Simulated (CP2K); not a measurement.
**HF/3-21G run of CH2Cl2 (dichloromethane)**

Aim: the energy change on altering one bond length of CH2Cl2 (dichloromethane) at HF/3-21G, from 2 runs. 

The calculation is run with CP2K 2026.2.

5 further runs of the same task are left out: 5 that didn't finish.

**What was measured.**

NIST CCCBDB quotes, for the gas: dipole moment 1.6 D.

The runs below are set against these values where they give the same quantity.

### Step 1. The system as given

CH2Cl2: 5 atoms, total charge 0, spin state singlet. As SMILES, `ClCCl`. Geometry: relaxed at PBE0-D4/def2-TZVP.

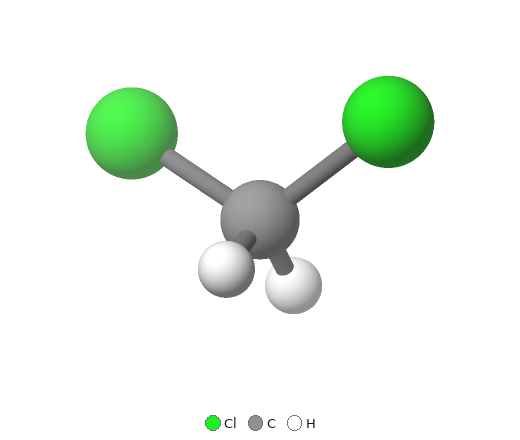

The structure, seen from a chosen angle (chlorine green, carbon grey, hydrogen white).

### Step 2. A single-point energy at HF/3-21G

The input, calc.inp:

```
&GLOBAL
  PROJECT_NAME calc
  RUN_TYPE ENERGY
  PRINT_LEVEL MEDIUM
&END GLOBAL
&FORCE_EVAL
  METHOD QUICKSTEP
  &DFT
    BASIS_SET_FILE_NAME ./3_21g.basis
    POTENTIAL_FILE_NAME POTENTIAL
    &QS
      METHOD GAPW
      EPS_DEFAULT 1.0E-10
    &END QS
    &MGRID
      CUTOFF 280
      REL_CUTOFF 50
      NGRIDS 4
    &END MGRID
    # cluster boundary conditions
    &POISSON
      PERIODIC NONE
      POISSON_SOLVER MULTIPOLE
    &END POISSON
    # self-consistent field
    &SCF
      SCF_GUESS ATOMIC
      EPS_SCF 1.0E-07
      MAX_SCF 80
      ADDED_MOS 3
      &DIAGONALIZATION
        ALGORITHM STANDARD
      &END DIAGONALIZATION
      &MIXING
        METHOD DIRECT_P_MIXING
        ALPHA 0.4
      &END MIXING
    &END SCF
    # exchange and correlation
    &XC
      &XC_FUNCTIONAL NONE
      &END XC_FUNCTIONAL
      &HF
        FRACTION 1
        &SCREENING
          EPS_SCHWARZ 1.0E-10
        &END SCREENING
        &MEMORY
          MAX_MEMORY 1050
        &END MEMORY
      &END HF
    &END XC
    &PRINT
      &MOMENTS
        PERIODIC F
        REFERENCE COM
        MAX_MOMENT 1
      &END MOMENTS
      &MO ON
        ENERGIES T
        OCCUPATION_NUMBERS T
        NDIGITS 6
        &EACH
          QS_SCF 0
        &END EACH
        ADD_LAST NUMERIC
      &END MO
      &LOWDIN ON
      &END LOWDIN
      &HIRSHFELD OFF
      &END HIRSHFELD
      &MO_MOLDEN ON
        NDIGITS 8
      &END MO_MOLDEN
    &END PRINT
  &END DFT
  &SUBSYS
    &CELL
      ABC 9.2 9.3 9
      PERIODIC NONE
    &END CELL
    &COORD
      UNIT bohr
      Cl     3.0816709    -0.6399935     0.5014577
      C     -0.1910324    -0.1562237     0.1188449
      Cl    -0.8961459     2.4272587    -1.8609267
      H     -0.9921251    -1.8456955    -0.7258249
      H     -1.0023296     0.2146729     1.9664679
    &END COORD
    &TOPOLOGY
      &CENTER_COORDINATES
      &END CENTER_COORDINATES
    &END TOPOLOGY
    &KIND Cl
      BASIS_SET 3-21G
      POTENTIAL ALL
      LEBEDEV_GRID 194
      RADIAL_GRID 100
    &END KIND
    &KIND C
      BASIS_SET 3-21G
      POTENTIAL ALL
      LEBEDEV_GRID 194
      RADIAL_GRID 100
    &END KIND
    &KIND H
      BASIS_SET 3-21G
      POTENTIAL ALL
      LEBEDEV_GRID 194
      RADIAL_GRID 100
    &END KIND
  &END SUBSYS
&END FORCE_EVAL
```

Run with:

```console
$ OMP_NUM_THREADS=1 cp2k.psmp -i calc.inp -o calc.out
```

Output:

```text
CP2K| version string:                                       CP2K version 2026.2
[...]
 GLOBAL| Method name                                                        CP2K
[...]
 GLOBAL| Run type                                                         ENERGY
[...]
 DFT| Spin restricted Kohn-Sham (RKS) calculation                            RKS
 DFT| Multiplicity                                                             1
[...]
 DFT| Charge                                                                   0
[...]
 QS| Method:                                                                GAPW
[...]
 QS| Density cutoff [a.u.]:                                                140.0
[...]
 QS| Relative density cutoff [a.u.]:                                        25.0
[...]
                             - Atoms:                                          5
[...]
                             - Spherical basis functions:                     39
[...]
 Number of electrons:                                                         42
[...]
     1 P_Mix/Diag. 0.40E+00    0.6     0.41918701      -953.9916371002 -9.54E+02
[...]
    16 DIIS/Diag.  0.43E-07    0.2     0.00000002      -953.3846360669 -4.55E-13
  *** SCF run converged in    16 steps ***
[...]
  Overlap energy of the core charge distribution:               0.00000199806254
  Self energy of the core charge distribution:               -429.61854733020857
  Core Hamiltonian energy:                                   -532.99238326667853
  Hartree energy:                                             121.49981239045763
  Exchange-correlation energy:                                  0.00000000000000
  Hartree-Fock Exchange energy:                               -60.93037427232918
[...]
                     Mulliken Population Analysis
 #  Atom  Element  Kind  Atomic population                           Net charge
       1     Cl       1         16.914278                              0.085722
       2     C        2          6.823058                             -0.823058
       3     Cl       1         16.915643                              0.084357
       4     H        3          0.673689                              0.326311
       5     H        3          0.673332                              0.326668
 # Total charge                             42.000000                 -0.000000
[...]
  Dipole moment [Debye]
    X= -0.1570594E+01 Y= -0.1292527E+01 Z=  0.9861100E+00  Total=      2.2604873
 ENERGY| Total FORCE_EVAL ( QS ) energy [hartree]           -953.384636066928465
[...]
```

Run time: 4.2 s. Hardware: 1 thread of Arm Neoverse V1, shared host; peak memory 0.44 GiB.

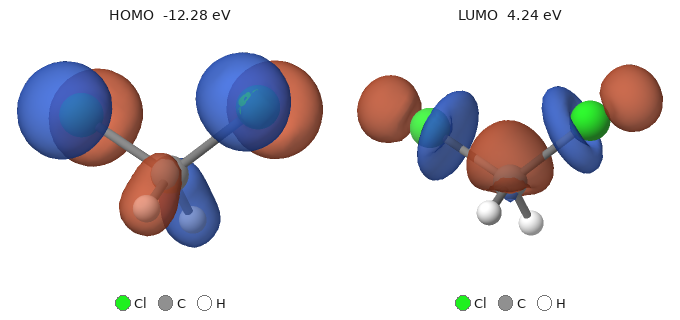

Frontier orbitals of this run, surfaces at ±0.2 Å^-3/2.

### Step 3. The distorted shape, same level

The input, gas.inp:

```
&GLOBAL
   PROJECT_NAME gas
   RUN_TYPE ENERGY
   PRINT_LEVEL MEDIUM
&END
&FORCE_EVAL
   METHOD QS
   &DFT
      BASIS_SET_FILE_NAME ./3_21g.basis
      POTENTIAL_FILE_NAME POTENTIAL
      &QS
         METHOD GAPW
         EPS_DEFAULT 1.0E-10
      &END
      &MGRID
         CUTOFF 280
         REL_CUTOFF 50
         NGRIDS 4
      &END
      &POISSON
         PERIODIC NONE
         POISSON_SOLVER MULTIPOLE
      &END
      &SCF
         SCF_GUESS ATOMIC
         EPS_SCF 1.0E-07
         MAX_SCF 150
         ADDED_MOS 10
         &DIAGONALIZATION
            ALGORITHM STANDARD
         &END
         &MIXING
            METHOD DIRECT_P_MIXING
            ALPHA 0.4
         &END
      &END
      &XC
         &XC_FUNCTIONAL NONE
         &END
         &HF
            FRACTION 1
            &SCREENING
               EPS_SCHWARZ 1.0E-10
            &END
            &MEMORY
               MAX_MEMORY 1050
            &END
         &END
      &END
      &PRINT
         &MOMENTS
            PERIODIC F
            REFERENCE COM
            MAX_MOMENT 1
         &END
         &MO ON
            ENERGIES T
            OCCUPATION_NUMBERS T
            NDIGITS 6
            &EACH
               QS_SCF 0
            &END
            ADD_LAST NUMERIC
         &END
         &LOWDIN ON
         &END
         &HIRSHFELD OFF
         &END
         &MO_MOLDEN ON
            NDIGITS 8
         &END
      &END
   &END
   &SUBSYS
      &CELL
         ABC 9.3 9.9 9.5
         PERIODIC NONE
      &END
      &COORD
         Cl     1.817315    -1.022232     0.789186
         C      0.085475    -0.766232     0.586716
         Cl    -0.474220     1.284450    -0.984760
         H     -0.338445    -1.660262     0.139736
         H     -0.343845    -0.569962     1.564436
      &END
      &TOPOLOGY
         &CENTER_COORDINATES
         &END
      &END
      &KIND Cl
         BASIS_SET 3-21G
         POTENTIAL ALL
         LEBEDEV_GRID 194
         RADIAL_GRID 100
      &END
      &KIND C
         BASIS_SET 3-21G
         POTENTIAL ALL
         LEBEDEV_GRID 194
         RADIAL_GRID 100
      &END
      &KIND H
         BASIS_SET 3-21G
         POTENTIAL ALL
         LEBEDEV_GRID 194
         RADIAL_GRID 100
      &END
   &END
&END
```

Run with:

```console
$ OMP_NUM_THREADS=1 cp2k.psmp gas.inp > gas.out
```

Output:

```text
CP2K| version string:                                       CP2K version 2026.2
[...]
 GLOBAL| Method name                                                        CP2K
[...]
 GLOBAL| Run type                                                         ENERGY
[...]
 DFT| Spin restricted Kohn-Sham (RKS) calculation                            RKS
 DFT| Multiplicity                                                             1
[...]
 DFT| Charge                                                                   0
[...]
 QS| Method:                                                                GAPW
[...]
 QS| Density cutoff [a.u.]:                                                140.0
[...]
 QS| Relative density cutoff [a.u.]:                                        25.0
[...]
                             - Atoms:                                          5
[...]
                             - Spherical basis functions:                     39
[...]
 Number of electrons:                                                         42
[...]
     1 P_Mix/Diag. 0.40E+00    0.6     0.46180289      -953.3776212012 -9.53E+02
[...]
    20 DIIS/Diag.  0.41E-07    0.2     0.00000005      -953.2996101950  2.27E-13
  *** SCF run converged in    20 steps ***
[...]
  Overlap energy of the core charge distribution:               0.00000197923015
  Self energy of the core charge distribution:               -429.61854733020857
  Core Hamiltonian energy:                                   -533.44978236789768
  Hartree energy:                                             121.99177990469933
  Exchange-correlation energy:                                  0.00000000000000
  Hartree-Fock Exchange energy:                               -60.72205840072050
[...]
                     Mulliken Population Analysis
 #  Atom  Element  Kind  Atomic population                           Net charge
       1     Cl       1         16.850464                              0.149536
       2     C        2          6.443618                             -0.443618
       3     Cl       1         17.355611                             -0.355611
       4     H        3          0.675329                              0.324671
       5     H        3          0.674978                              0.325022
 # Total charge                             42.000000                 -0.000000
[...]
  Dipole moment [Debye]
    X= -0.1902059E+00 Y= -0.4037005E+01 Z=  0.3091947E+01  Total=      5.0885872
 ENERGY| Total FORCE_EVAL ( QS ) energy [hartree]           -953.299610194989555
[...]
```

Run time: 5.1 s. Hardware: 1 thread of Arm Neoverse V1, shared host; peak memory 0.45 GiB.

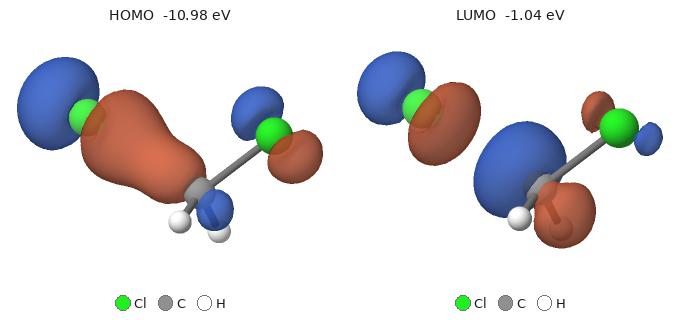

Frontier orbitals of this run, surfaces at ±0.2 Å^-3/2.

### Step 4. Outcome

Level: HF/3-21G.

| quantity | value |
| --- | --- |
| first shape: total energy | -953.38464 Eh |
| first shape: dipole moment | 2.26 D |
| first shape: HOMO energy | -12.28 eV |
| first shape: LUMO energy | 4.24 eV |
| first shape: HOMO–LUMO gap | 16.53 eV |
| distorted shape: total energy | -953.29961 Eh |
| distorted shape: dipole moment | 5.09 D |
| distorted shape: HOMO energy | -10.98 eV |
| distorted shape: LUMO energy | -1.04 eV |
| distorted shape: HOMO–LUMO gap | 9.94 eV |
| energy change with the C2–Cl3 bond stretched from 1.762 to 2.643 Å | 2.314 eV |

In words: One bond (distorted shape) is far stretched, which a spin-restricted single reference describes badly; a broken-symmetry solution may lie lower. With the C2–Cl3 bond stretched from 1.762 to 2.643 Å the energy rises by 2.31 eV (223 kJ/mol). The first shape isn't relaxed at this level, so the change isn't measured from a minimum. A restricted reference can't describe the breaking bond well at this length. Experiment gives 1.60 D for the dipole moment (NIST CCCBDB), so the computed value is 0.66 D (41 %) too high.
